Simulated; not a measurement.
**Geometry relaxation, with input and output: Al3GaN4 (part 1 of 2)**

System: Al3GaN4 (8 atoms in the cell).
Method: DFT, PBE, plane waves, PAW, no spin polarisation.

The structure derives from a Materials Project entry.

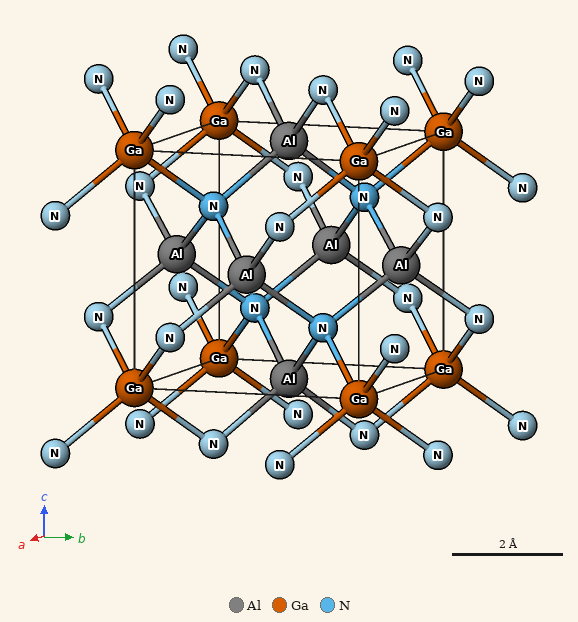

Figure 1. The input geometry (ball-and-stick view of the cell of the calculation, seen slightly off an axis; neighbours outside the cell are drawn fainter). An atom can appear more than once, as a periodic image. Near neighbours in the periodic cell (some may lie outside the picture): Al has 4 N at 1.89 Å; Ga has 4 N at 1.95 Å; N has 3 Al at 1.89 Å and 1 Ga at 1.95 Å.

### Input
```yaml
crystal:
  lattice:
    - [4.40143853, 0.0, 0.0]
    - [0.0, 4.40143853, 0.0]
    - [0.0, 0.0, 4.40143853]
  atoms:
    - { symbol: Al, position: [0.5, 0.5, 0.0] }
    - { symbol: Al, position: [0.5, 0.0, 0.5] }
    - { symbol: Al, position: [0.0, 0.5, 0.5] }
    - { symbol: Ga, position: [0.0, 0.0, 0.0] }
    - { symbol: "N", position: [0.74416343, 0.74416343, 0.25583657] }
    - { symbol: "N", position: [0.74416343, 0.25583657, 0.74416343] }
    - { symbol: "N", position: [0.25583657, 0.74416343, 0.74416343] }
    - { symbol: "N", position: [0.25583657, 0.25583657, 0.25583657] }
kpoints:
  mp_grid: { grid: [6, 6, 6] }
hamiltonian:
  xc: pbe
scf:
  occupations: { method: fermi_dirac, width: 0.02 }
relax:
  f_tol: 0.005
  cell: {}
```

Run on 4 threads of Arm Neoverse V1, 24 GiB of memory available, shared host.

Launch command:
```bash
dft run input.yaml --threads 4 --pin off --max-ram 5529MiB --backend cpu --events-out ev --progress --plain --runs-dir out
```

### Output
```
Engine: dft, aarch64-unknown-linux-gnu
Pseudopotentials: kind: paw
Pseudopotential: Al, paw, valence charge 3, recommended cutoff 420 eV (normal), Al.paw
Pseudopotential: Ga, paw, valence charge 13, recommended cutoff 420 eV (normal), Ga.paw
Pseudopotential: N, paw, valence charge 5, recommended cutoff 420 eV (normal), N.paw
Functional definition: PBE
  parameter kappa = 0.804
  parameter beta = 0.06672455060314922
  exchange = pbe_x(kappa = kappa, mu = beta*pi^2/3)
  correlation = pbe_c(beta = beta)
Crystal: 8 atoms, lattice volume = 85.268 Å³
Basis set: ecut = 420 eV, 1743 PW (Γ), exchange–correlation on 60×60×60 points (8 copies of the dense FFT grid, shifted against one another)
Bands: 29, of which v1, the nominal top of the filled ones, is band 21 counted from 1 (20 counted from 0)
Symmetry: 24 space group operations
Space group: P-43m (ITA 215), of the structure as read, at distance tolerance 4.4e-5 Å
k-points: 20 of 216 (time reversal used)
Non-local potential: Al, projectors of the file, l = 0: 2, l = 1: 2, l = 2: 1
Non-local potential: Ga, projectors of the file, l = 0: 2, l = 1: 2, l = 2: 3, l = 3: 1
Non-local potential: N, projectors of the file, l = 0: 2, l = 1: 2, l = 2: 1
PAW form: soft (Blöchl's): semilocal exchange-correlation on the pseudo side does not see the compensation charge
PAW one-centre angular grid: Al, 110 points (default); XC on 64 Gauss nodes
PAW one-centre angular grid: Ga, 590 points (default); XC on 64 Gauss nodes
PAW one-centre angular grid: N, 110 points (default); XC on 64 Gauss nodes
Initial density: superposition of atomic densities (neutral atoms: chi_scale 0, normalization atom), corrected by the library's trained network
Initial wavefunctions: pseudopotential atomic-orbital guess
Functional: x = pbe(κ = 0.804, μ = 0.2195149727645171), c = pbe(β = 0.06672455060314922)
SCF iter   1: F=—  HF=-6940.497799 eV  |F-HF|=—  |Δ(HF+E_count)|=         —  Δρ=1.05e-3  dr2=7.50e-4  ethr=1.77e-3  ⟨swp⟩=7.5  Hψ=2880  notcnv=0
preconditioner: auto → Resta (q_TF=auto, 2.425 Å⁻¹)  ε∞=4.1  [insulator: Δε(μ)=3.458 eV  Ē_g=14.783 eV  σ=0.020 eV  W_gap=1.00  n_scr=18 (ndim 8)  ℏωp=26.1 eV  f_vac=0.000  D(μ)=0.00/eV (n_scr^D=0)  ε∞_Penn≈4.1]
SCF iter   2: F=—  HF=-6940.498090 eV  |F-HF|=—  |Δ(HF+E_count)|=   2.91e-4  Δρ=5.60e-4  dr2=1.66e-4  ethr=1.79e-6  ⟨swp⟩=2.0  Hψ=1144  notcnv=0  defer=12
SCF iter   3: F=—  HF=-6940.498230 eV  |F-HF|=—  |Δ(HF+E_count)|=   1.40e-4  Δρ=1.32e-4  dr2=1.46e-5  ethr=3.95e-7  ⟨swp⟩=2.1  Hψ=831  notcnv=0  defer=12
SCF iter   4: F=—  HF=-6940.498361 eV  |F-HF|=—  |Δ(HF+E_count)|=   1.32e-4  Δρ=5.41e-5  dr2=1.79e-6  ethr=3.48e-8  ⟨swp⟩=2.0  Hψ=921  notcnv=0  defer=12
SCF iter   5: F=—  HF=-6940.498362 eV  |F-HF|=—  |Δ(HF+E_count)|=   4.99e-7  Δρ=2.54e-5  dr2=3.18e-7  ethr=4.26e-9  ⟨swp⟩=2.2  Hψ=887  notcnv=0  defer=12
SCF iter   6: F=-6940.498362 eV  HF=-6940.498362 eV  |F-HF|=9.99e-9  |Δ(HF+E_count)|=   1.48e-7  Δρ=5.60e-6  dr2=2.36e-8  ethr=2.38e-10  ⟨swp⟩=4.0  Hψ=1852  notcnv=0
SCF 1 converged in 6 iterations: F = -6940.498362 eV  dr2 = 2.36e-8
  greatest PAW one-centre occupation: 0.995 electrons in one spin orbital (limit 2), on the Ga atom at site 3 (counted from 0), in its partial waves of l = 2
relax step   1: F+E_penalty+E_count = -6940.49836210 eV  Δ(F+E_penalty+E_count) = +0.000e0 eV  max|allowed force component| = 1.266e-2 eV/Å  Δτ_max = 0.0000 Å  P = +4.990 GPa  Ω = 85.268 Å³  (6 SCF iters, dr2 threshold 1.00e-7 eV, accepted)
Crystal: 8 atoms, lattice volume = 86.399 Å³
Initial density: handed on by an earlier stage of this run
Initial wavefunctions: those handed on with the density
iter 1 solved again at ethr=1.99e-5 eV; its pass at ethr=3.10e-3 eV (dr2=8.35e-3 eV) is discarded
SCF iter   1: F=—  HF=-6940.522638 eV  |F-HF|=—  |Δ(HF+E_count)|=         —  Δρ=2.95e-3  dr2=8.50e-3  ethr=1.99e-5  ⟨swp⟩=1.4  Hψ=2643  notcnv=0
preconditioner: auto → Resta (q_TF=auto, 2.419 Å⁻¹)  ε∞=4.1  [insulator: Δε(μ)=3.381 eV  Ē_g=14.669 eV  σ=0.020 eV  W_gap=1.00  n_scr=18 (ndim 8)  ℏωp=25.9 eV  f_vac=0.000  D(μ)=0.00/eV (n_scr^D=0)  ε∞_Penn≈4.1]
SCF iter   2: F=—  HF=-6940.520224 eV  |F-HF|=—  |Δ(HF+E_count)|=   2.41e-3  Δρ=6.27e-4  dr2=2.91e-4  ethr=1.99e-5  ⟨swp⟩=2.0  Hψ=964  notcnv=0
SCF iter   3: F=—  HF=-6940.520326 eV  |F-HF|=—  |Δ(HF+E_count)|=   1.02e-4  Δρ=3.55e-4  dr2=8.70e-5  ethr=6.94e-7  ⟨swp⟩=1.0  Hψ=580  notcnv=0
SCF iter   4: F=—  HF=-6940.520341 eV  |F-HF|=—  |Δ(HF+E_count)|=   1.47e-5  Δρ=4.36e-5  dr2=1.47e-6  ethr=2.07e-7  ⟨swp⟩=2.1  Hψ=998  notcnv=0
SCF iter   5: F=-6940.520342 eV  HF=-6940.520343 eV  |F-HF|=6.47e-7  |Δ(HF+E_count)|=   1.80e-6  Δρ=2.07e-5  dr2=2.33e-7  ethr=1.90e-9  ⟨swp⟩=4.0  Hψ=1910  notcnv=0
SCF 2 converged in 5 iterations: F = -6940.520342 eV  dr2 = 2.33e-7
relax step   2: F+E_penalty+E_count = -6940.52034211 eV  Δ(F+E_penalty+E_count) = -2.198e-2 eV  max|allowed force component| = 4.263e-3 eV/Å  Δτ_max = 0.0012 Å  P = +2.254 GPa  Ω = 86.399 Å³  energy of the carried Pulay correction = -3.526e-3 eV  (5 SCF iters, dr2 threshold 8.00e-7 eV, accepted)
Crystal: 8 atoms, lattice volume = 87.352 Å³
iter 1 solved again at ethr=1.35e-5 eV; its pass at ethr=3.10e-3 eV (dr2=5.68e-3 eV) is discarded
SCF iter   1: F=—  HF=-6940.525800 eV  |F-HF|=—  |Δ(HF+E_count)|=         —  Δρ=2.40e-3  dr2=5.79e-3  ethr=1.35e-5  ⟨swp⟩=1.4  Hψ=2640  notcnv=0
preconditioner: auto → Resta (q_TF=auto, 2.415 Å⁻¹)  ε∞=4.1  [insulator: Δε(μ)=3.295 eV  Ē_g=14.590 eV  σ=0.020 eV  W_gap=1.00  n_scr=18 (ndim 8)  ℏωp=25.7 eV  f_vac=0.000  D(μ)=0.00/eV (n_scr^D=0)  ε∞_Penn≈4.1]
SCF iter   2: F=—  HF=-6940.524160 eV  |F-HF|=—  |Δ(HF+E_count)|=   1.64e-3  Δρ=5.29e-4  dr2=2.08e-4  ethr=1.35e-5  ⟨swp⟩=2.0  Hψ=957  notcnv=0
SCF iter   3: F=—  HF=-6940.524271 eV  |F-HF|=—  |Δ(HF+E_count)|=   1.11e-4  Δρ=2.95e-4  dr2=6.21e-5  ethr=4.96e-7  ⟨swp⟩=1.0  Hψ=580  notcnv=0
SCF iter   4: F=—  HF=-6940.524281 eV  |F-HF|=—  |Δ(HF+E_count)|=   1.04e-5  Δρ=4.25e-5  dr2=1.23e-6  ethr=1.48e-7  ⟨swp⟩=2.0  Hψ=1000  notcnv=0
SCF iter   5: F=—  HF=-6940.524283 eV  |F-HF|=—  |Δ(HF+E_count)|=   1.52e-6  Δρ=2.24e-5  dr2=2.71e-7  ethr=1.90e-9  ⟨swp⟩=4.0  Hψ=1903  notcnv=0
SCF iter   6: F=-6940.524282 eV  HF=-6940.524282 eV  |F-HF|=7.31e-9  |Δ(HF+E_count)|=   3.71e-7  Δρ=5.74e-6  dr2=2.23e-8  ethr=6.44e-10  ⟨swp⟩=4.0  Hψ=1806  notcnv=0
SCF 3 converged in 6 iterations: F = -6940.524282 eV  dr2 = 2.23e-8
relax step   3: F+E_penalty+E_count = -6940.52428238 eV  Δ(F+E_penalty+E_count) = -3.940e-3 eV  max|allowed force component| = 2.219e-3 eV/Å  Δτ_max = 0.0001 Å  P = +0.075 GPa  Ω = 87.352 Å³  energy of the carried Pulay correction = -6.463e-3 eV  (6 SCF iters, dr2 threshold 8.00e-7 eV, accepted)
Crystal: 8 atoms, lattice volume = 87.385 Å³
iter 1 solved again at ethr=1.75e-8 eV; its pass at ethr=3.10e-3 eV (dr2=7.34e-6 eV) is discarded
SCF iter   1: F=—  HF=-6940.524058 eV  |F-HF|=—  |Δ(HF+E_count)|=         —  Δρ=8.57e-5  dr2=7.55e-6  ethr=1.75e-8  ⟨swp⟩=1.1  Hψ=2427  notcnv=0
preconditioner: auto → Resta (q_TF=auto, 2.415 Å⁻¹)  ε∞=4.1  [insulator: Δε(μ)=3.309 eV  Ē_g=14.597 eV  σ=0.020 eV  W_gap=1.00  n_scr=18 (ndim 8)  ℏωp=25.7 eV  f_vac=0.000  D(μ)=0.00/eV (n_scr^D=0)  ε∞_Penn≈4.1]
SCF iter   2: F=—  HF=-6940.524190 eV  |F-HF|=—  |Δ(HF+E_count)|=   1.32e-4  Δρ=2.19e-5  dr2=4.26e-7  ethr=1.75e-8  ⟨swp⟩=2.0  Hψ=816  notcnv=0
SCF iter   3: F=—  HF=-6940.524190 eV  |F-HF|=—  |Δ(HF+E_count)|=   6.20e-8  Δρ=1.09e-5  dr2=1.08e-7  ethr=1.02e-9  ⟨swp⟩=1.9  Hψ=790  notcnv=0
SCF iter   4: F=-6940.524190 eV  HF=-6940.524190 eV  |F-HF|=2.97e-9  |Δ(HF+E_count)|=   1.62e-8  Δρ=2.38e-6  dr2=4.54e-9  ethr=3.36e-11  ⟨swp⟩=2.6  Hψ=2235  notcnv=0
SCF 4 converged in 4 iterations: F = -6940.524190 eV  dr2 = 4.54e-9
relax step   4: F+E_penalty+E_count = -6940.52418970 eV  Δ(F+E_penalty+E_count) = +9.268e-5 eV  max|allowed force component| = 3.346e-4 eV/Å  Δτ_max = 0.0001 Å  P = +0.001 GPa  Ω = 87.385 Å³  energy of the carried Pulay correction = -6.565e-3 eV  (4 SCF iters, dr2 threshold 1.41e-8 eV, accepted)
Initial wavefunctions: pseudopotential atomic-orbital guess (no wavefunctions were taken with the density)
iter 1 solved again at ethr=6.06e-8 eV; its pass at ethr=3.10e-3 eV (dr2=2.55e-5 eV) is discarded
SCF iter   1: F=—  HF=-6940.531402 eV  |F-HF|=—  |Δ(HF+E_count)|=         —  Δρ=2.95e-4  dr2=4.32e-6  ethr=6.06e-8  ⟨swp⟩=3.0  Hψ=4465  notcnv=0
SCF iter   2: F=—  HF=-6940.531894 eV  |F-HF|=—  |Δ(HF+E_count)|=   4.91e-4  Δρ=1.50e-4  dr2=1.15e-6  ethr=1.03e-8  ⟨swp⟩=3.0  Hψ=1000  notcnv=0
SCF iter   3: F=—  HF=-6940.532012 eV  |F-HF|=—  |Δ(HF+E_count)|=   1.18e-4  Δρ=3.03e-5  dr2=5.81e-8  ethr=2.73e-9  ⟨swp⟩=2.2  Hψ=995  notcnv=0
SCF iter   4: F=—  HF=-6940.532016 eV  |F-HF|=—  |Δ(HF+E_count)|=   4.37e-6  Δρ=3.35e-6  dr2=3.99e-9  ethr=1.38e-10  ⟨swp⟩=2.0  Hψ=1000  notcnv=0
SCF iter   5: F=—  HF=-6940.532016 eV  |F-HF|=—  |Δ(HF+E_count)|=   5.56e-9  Δρ=1.35e-6  dr2=3.32e-10  ethr=9.50e-12  ⟨swp⟩=2.5  Hψ=1014  notcnv=0
SCF iter   6: F=-6940.532016 eV  HF=-6940.532016 eV  |F-HF|=3.18e-11  |Δ(HF+E_count)|=   6.77e-9  Δρ=1.92e-7  dr2=2.10e-11  ethr=1.00e-12  ⟨swp⟩=4.0  Hψ=1920  notcnv=0
SCF 5 converged in 6 iterations: F = -6940.532016 eV  dr2 = 2.10e-11
relax step   5: F+E_penalty+E_count = -6940.53201617 eV  Δ(F+E_penalty+E_count) = -7.826e-3 eV  max|allowed force component| = 5.907e-4 eV/Å  Δτ_max = 0.0000 Å  P = +0.141 GPa  Ω = 87.385 Å³  stress off target by 1.41e-1 GPa  SCF on the basis re-selected at this cell (its energy is not comparable with the rows above)  (6 SCF iters)
basis re-selected at this cell: Δ(F+E_penalty+E_count) = -7.826e-3 eV, ΔP = +0.140 GPa vs the last step (what re-selecting the basis moved, of the pressure what is left beyond the Pulay correction that the steps carried, after the strain that the cell walked since its last selection, with what the two solves' SCF thresholds leave and, on support functions, any second-order correction that the steps lacked; it is no measure of the basis error at this ecutwfc). This SCF's stress stands 1.41e-1 GPa from its target on what of the cell is left free (relax.cell.stress_tol is 5.00e-2 GPa) and its largest allowed force component is 5.91e-4 eV/Å (relax.f_tol is 5.00e-3 eV/Å): not within both, so this SCF does not close the relaxation
Crystal: 8 atoms, lattice volume = 87.448 Å³
iter 1 solved again at ethr=5.78e-8 eV; its pass at ethr=3.10e-3 eV (dr2=2.43e-5 eV) is discarded
SCF iter   1: F=—  HF=-6940.531726 eV  |F-HF|=—  |Δ(HF+E_count)|=         —  Δρ=1.57e-4  dr2=2.48e-5  ethr=5.78e-8  ⟨swp⟩=1.1  Hψ=2419  notcnv=0
preconditioner: auto → Resta (q_TF=auto, 2.414 Å⁻¹)  ε∞=4.1  [insulator: Δε(μ)=3.302 eV  Ē_g=14.591 eV  σ=0.020 eV  W_gap=1.00  n_scr=18 (ndim 8)  ℏωp=25.7 eV  f_vac=0.000  D(μ)=0.00/eV (n_scr^D=0)  ε∞_Penn≈4.1]
SCF iter   2: F=—  HF=-6940.531853 eV  |F-HF|=—  |Δ(HF+E_count)|=   1.28e-4  Δρ=3.59e-5  dr2=9.04e-7  ethr=5.78e-8  ⟨swp⟩=2.0  Hψ=816  notcnv=0
SCF iter   3: F=—  HF=-6940.531853 eV  |F-HF|=—  |Δ(HF+E_count)|=   1.10e-7  Δρ=1.96e-5  dr2=2.80e-7  ethr=1.18e-10  ⟨swp⟩=4.0  Hψ=1907  notcnv=0
SCF iter   4: F=-6940.531853 eV  HF=-6940.531853 eV  |F-HF|=4.10e-9  |Δ(HF+E_count)|=   3.77e-8  Δρ=3.22e-6  dr2=8.83e-9  ethr=1.18e-10  ⟨swp⟩=2.0  Hψ=2080  notcnv=0
SCF 6 converged in 4 iterations: F = -6940.531853 eV  dr2 = 8.83e-9
relax step   6: F+E_penalty+E_count = -6940.53185337 eV  Δ(F+E_penalty+E_count) = +1.628e-4 eV  max|allowed force component| = 9.034e-5 eV/Å  Δτ_max = 0.0000 Å  P = +0.004 GPa  Ω = 87.448 Å³  energy of the carried Pulay correction = -1.913e-4 eV  (4 SCF iters, dr2 threshold 4.96e-8 eV, accepted)
iter 1 solved again at ethr=3.64e-8 eV; its pass at ethr=3.10e-3 eV (dr2=1.53e-5 eV) is discarded
SCF iter   1: F=—  HF=-6940.531719 eV  |F-HF|=—  |Δ(HF+E_count)|=         —  Δρ=4.20e-6  dr2=1.71e-8  ethr=3.64e-8  ⟨swp⟩=3.0  Hψ=4502  notcnv=0
preconditioner: auto → Resta (q_TF=auto, 2.414 Å⁻¹)  ε∞=4.1  [insulator: Δε(μ)=3.303 eV  Ē_g=14.591 eV  σ=0.020 eV  W_gap=1.00  n_scr=18 (ndim 8)  ℏωp=25.7 eV  f_vac=0.000  D(μ)=0.00/eV (n_scr^D=0)  ε∞_Penn≈4.1]
SCF iter   2: F=—  HF=-6940.531853 eV  |F-HF|=—  |Δ(HF+E_count)|=   1.35e-4  Δρ=3.68e-6  dr2=8.34e-9  ethr=4.08e-11  ⟨swp⟩=2.1  Hψ=1006  notcnv=0
SCF iter   3: F=—  HF=-6940.531853 eV  |F-HF|=—  |Δ(HF+E_count)|=  1.64e-11  Δρ=1.96e-6  dr2=2.78e-9  ethr=1.99e-11  ⟨swp⟩=2.0  Hψ=950  notcnv=0
SCF iter   4: F=—  HF=-6940.531853 eV  |F-HF|=—  |Δ(HF+E_count)|=   1.70e-9  Δρ=5.74e-7  dr2=3.03e-10  ethr=6.62e-12  ⟨swp⟩=2.0  Hψ=809  notcnv=0
SCF iter   5: F=-6940.531853 eV  HF=-6940.531853 eV  |F-HF|=3.27e-11  |Δ(HF+E_count)|=  1.64e-11  Δρ=2.44e-7  dr2=4.24e-11  ethr=1.00e-12  ⟨swp⟩=4.0  Hψ=1745  notcnv=0
SCF 7 converged in 5 iterations: F = -6940.531853 eV  dr2 = 4.24e-11
relax step   7: F+E_penalty+E_count = -6940.53185338 eV  Δ(F+E_penalty+E_count) = -6.814e-9 eV  max|allowed force component| = 8.052e-5 eV/Å  Δτ_max = 0.0000 Å  P = +0.005 GPa  Ω = 87.448 Å³  stress off target by 5.08e-3 GPa  SCF on the basis re-selected at this cell (its energy is not comparable with the rows above)  (5 SCF iters)
```

Cost: the PBE relaxation behind this (8 atoms in its input) took 8.2 s on 4 threads of Arm Neoverse V1. The machine was shared with other jobs. The program was a development build.
